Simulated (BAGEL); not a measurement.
# C4H4O (furan): a chain of runs

Aim: the energy (HF/def2-SVP), then state gradients and their coupling (CASSCF(6,5)/def2-SVP) of C4H4O (furan). 

The calculation is run with BAGEL 1.2.2.

**Measured values to compare with.**

NIST CCCBDB quotes, for the gas: dipole moment 0.66 D.

The runs below are set against these values where they give the same quantity.

### Step 1. The molecule

C4H4O has 9 atoms, charge 0, and is taken as a singlet. SMILES: `c1ccoc1`. The shape is that of a PBE0-D4/def2-TZVP optimisation.

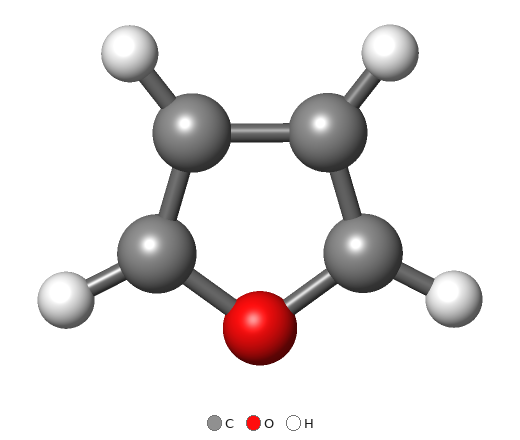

Viewed from a chosen angle; carbon grey, oxygen red, hydrogen white.

### Step 2. A single-point energy at HF/def2-SVP (density fitting with svp-jkfit) (run 1)

File hf.json:

```json
{ "bagel": [

{
  "title": "molecule",
  "basis": "svp",
  "df_basis": "svp-jkfit",
  "angstrom": true,
  "geometry": [
    { "atom": "C", "xyz": [       0.281100,       0.977400,      -0.084000 ] },
    { "atom": "C", "xyz": [       0.817600,      -0.248800,      -0.579600 ] },
    { "atom": "C", "xyz": [      -0.000500,      -1.224800,      -0.122600 ] },
    { "atom": "O", "xyz": [      -1.001000,      -0.697400,       0.616400 ] },
    { "atom": "C", "xyz": [      -0.817300,       0.641100,       0.630900 ] },
    { "atom": "H", "xyz": [       0.663600,       1.973100,      -0.240900 ] },
    { "atom": "H", "xyz": [       1.694300,      -0.382300,      -1.192800 ] },
    { "atom": "H", "xyz": [      -0.006600,      -2.296600,      -0.230700 ] },
    { "atom": "H", "xyz": [      -1.542600,       1.212000,       1.186300 ] }
  ]
},

{ "title": "hf", "charge": 0 },

{ "title": "print", "file": "orbitals.molden", "orbitals": true }

]}
```

Command:

```console
$ BAGEL_NUM_THREADS=1 BAGEL hf.json > hf.out
```

Standard output:

```text
* using 1 threads per process

  ===============================================================
  ===============================================================

  *** Geometry ***

  { "atom" : "C", "xyz" : [      0.531202,      1.847018,     -0.158737 ] },
  { "atom" : "C", "xyz" : [      1.545040,     -0.470164,     -1.095285 ] },
  { "atom" : "C", "xyz" : [     -0.000945,     -2.314537,     -0.231680 ] },
  { "atom" : "O", "xyz" : [     -1.891616,     -1.317895,      1.164827 ] },
  { "atom" : "C", "xyz" : [     -1.544473,      1.211503,      1.192228 ] },
  { "atom" : "H", "xyz" : [      1.254022,      3.728619,     -0.455235 ] },
  { "atom" : "H", "xyz" : [      3.201763,     -0.722442,     -2.254065 ] },
  { "atom" : "H", "xyz" : [     -0.012472,     -4.339945,     -0.435960 ] },
  { "atom" : "H", "xyz" : [     -2.915092,      2.290348,      2.241782 ] },

  Number of auxiliary basis functions:      449

  Since a DF basis is specified, we compute 2- and 3-index integrals:
    o Being stored without compression. Storage requirement is 0.029 GB

  Number of basis functions:       90
  Number of electrons      :       36

    * METHOD: MOLECULE                             0.18

  *** RHF ***

  === Nuclear Repulsion ===
   161.7916438937

      * DIIS with orbital gradients will be used.

  === RHF iteration (svp) ===
      0       -228.32087700          0.01361877           0.05
      1       -228.43428409          0.00647047           0.05
      2       -228.45265922          0.00153641           0.05
      3       -228.45427480          0.00039216           0.05
      4       -228.45435631          0.00011578           0.05
      5       -228.45436485          0.00003130           0.05
      6       -228.45436594          0.00001887           0.05
      7       -228.45436634          0.00000456           0.05
      8       -228.45436638          0.00000121           0.05
      9       -228.45436639          0.00000042           0.05
     10       -228.45436639          0.00000019           0.05
     11       -228.45436639          0.00000006           0.05
     12       -228.45436639          0.00000003           0.06
     13       -228.45436639          0.00000001           0.05
    * SCF iteration converged.

    * Permanent dipole moment:
           (   -0.222772,    -0.152621,     0.136309) a.u.

    * METHOD: HF                                   0.83

    * METHOD: PRINT                                0.02

  ===============================================================
```

Wall time 1.3 s (1 thread of Arm Neoverse V2, shared host); peak memory 0.11 GiB.

### Step 3. State gradients and their coupling at CASSCF(6,5)/def2-SVP (density fitting with svp-jkfit, 5 states averaged) (run 2)

File input.json:

```json
{ "bagel" : [

{
  "title" : "molecule",
  "basis" : "svp",
  "df_basis" : "svp-jkfit",
  "angstrom" : true,
  "geometry" : [
    { "atom" : "C", "xyz" : [    0.281100,    0.977400,   -0.084000 ] },
    { "atom" : "C", "xyz" : [    0.817600,   -0.248800,   -0.579600 ] },
    { "atom" : "C", "xyz" : [   -0.000500,   -1.224800,   -0.122600 ] },
    { "atom" : "O", "xyz" : [   -1.001000,   -0.697400,    0.616400 ] },
    { "atom" : "C", "xyz" : [   -0.817300,    0.641100,    0.630900 ] },
    { "atom" : "H", "xyz" : [    0.663600,    1.973100,   -0.240900 ] },
    { "atom" : "H", "xyz" : [    1.694300,   -0.382300,   -1.192800 ] },
    { "atom" : "H", "xyz" : [   -0.006600,   -2.296600,   -0.230700 ] },
    { "atom" : "H", "xyz" : [   -1.542600,    1.212000,    1.186300 ] }
  ]
},
{ "title" : "hf" },
{
  "title" : "forces",
  "dipole" : true,
  "grads" : [
    { "title" : "force", "target" : 0 },
    { "title" : "force", "target" : 1 },
    { "title" : "nacme", "target" : 0, "target2" : 1, "nacmtype" : "full" }
  ],
  "method" : [
    {
      "title" : "casscf",
      "nstate" : 5,
      "nact" : 5,
      "nclosed" : 15,
      "active" : [12, 17, 18, 19, 22],
      "maxiter" : 200,
      "natocc" : true
    }
  ]
}

]}
```

Command:

```console
$ BAGEL_NUM_THREADS=1 BAGEL input.json > input.out
```

Standard output:

```text
* using 1 threads per process

  ===============================================================
  ===============================================================

  *** Geometry ***

  { "atom" : "C", "xyz" : [      0.531202,      1.847018,     -0.158737 ] },
  { "atom" : "C", "xyz" : [      1.545040,     -0.470164,     -1.095285 ] },
  { "atom" : "C", "xyz" : [     -0.000945,     -2.314537,     -0.231680 ] },
[... 5 lines of this table left out ...]
  { "atom" : "H", "xyz" : [     -2.915092,      2.290348,      2.241782 ] },

  Number of auxiliary basis functions:      449

  Since a DF basis is specified, we compute 2- and 3-index integrals:
    o Being stored without compression. Storage requirement is 0.029 GB

  Number of basis functions:       90
  Number of electrons      :       36

    * METHOD: MOLECULE                             0.18

  *** RHF ***

[... 61 lines left out ...]
     * ci vector, state   0, <S^2> = 0.0000
[... 70 lines left out ...]
     * ci vector, state   4, <S^2> = -0.0000
[... 27 lines left out ...]
    * Permanent dipole moment: CASSCF unrelaxed dipole moment: 3
[... 11 lines left out ...]
    * Permanent dipole moment: CASSCF unrelaxed dipole moment: 2 - 1
[... 11 lines left out ...]
    * Permanent dipole moment: CASSCF unrelaxed dipole moment: 4 - 0
[... 11 lines left out ...]
  * CASSCF dipole moments
[... 45 lines left out ...]
    * Permanent dipole moment: Relaxed
[... 112 lines left out ...]
    * Permanent dipole moment: Relaxed
[... 2 lines left out ...]
  * Nuclear energy gradient

    o Atom   0
        x          0.2626768295
        y         -0.2431977663
        z         -0.2050999257
    o Atom   1
        x         -0.0221764858
        y          0.4079124588
        z          0.0580246836
    o Atom   2
        x         -0.1712877958
        y         -0.1746444062
        z          0.0988622543
    o Atom   3
        x          0.1513787045
        y          0.1036086853
        z         -0.0926426717
    o Atom   4
        x         -0.2100309330
        y         -0.0863367388
        z          0.1343458132
    o Atom   5
        x          0.0021145055
        y          0.0002188494
        z         -0.0014237200
    o Atom   6
        x          0.0012936240
        y          0.0021065253
        z         -0.0006488912
    o Atom   7
        x         -0.0049674394
        y          0.0044780138
        z          0.0038648432
    o Atom   8
        x          0.0003568203
        y         -0.0076551061
        z         -0.0010165931
  * Gradient computed with                              7.42

    * METHOD: FORCES                              27.13

  ===============================================================
```

Run time: 29 s. Hardware: 1 thread of Arm Neoverse V2, shared host; peak memory 0.15 GiB.

The roots found:

```tsv
excited state	energy (eV)
1	6.985
2	8.362
3	10.401
4	11.127
```

### Step 4. Outcome

| quantity | value |
| --- | --- |
| run 1, HF/def2-SVP: total energy | -228.45437 Eh |
| run 1, HF/def2-SVP: dipole moment | 0.77 D |
| run 1, HF/def2-SVP: HOMO energy | -8.79 eV |
| run 1, HF/def2-SVP: LUMO energy | 4.35 eV |
| run 1, HF/def2-SVP: HOMO–LUMO gap | 13.14 eV |
| run 2, CASSCF(6,5)/def2-SVP: energy of the lowest of 5 roots | -228.49738 Eh |
| run 2, CASSCF(6,5)/def2-SVP: largest force on an atom | 1.025 eV/Å |
| run 2, CASSCF(6,5)/def2-SVP: lowest excitation energy within this active space | 6.98 eV |

What this shows: At HF/def2-SVP: The measured dipole moment is 0.66 D (NIST CCCBDB); the computed value is 0.11 D (16 %) too high. The largest force (run 2, CASSCF(6,5)/def2-SVP) is 1.02 eV/Å: the shape isn't a stationary point for this species at this level. The basis has no diffuse functions, so Rydberg states are missing or pushed up, and the true lowest state may lie lower.
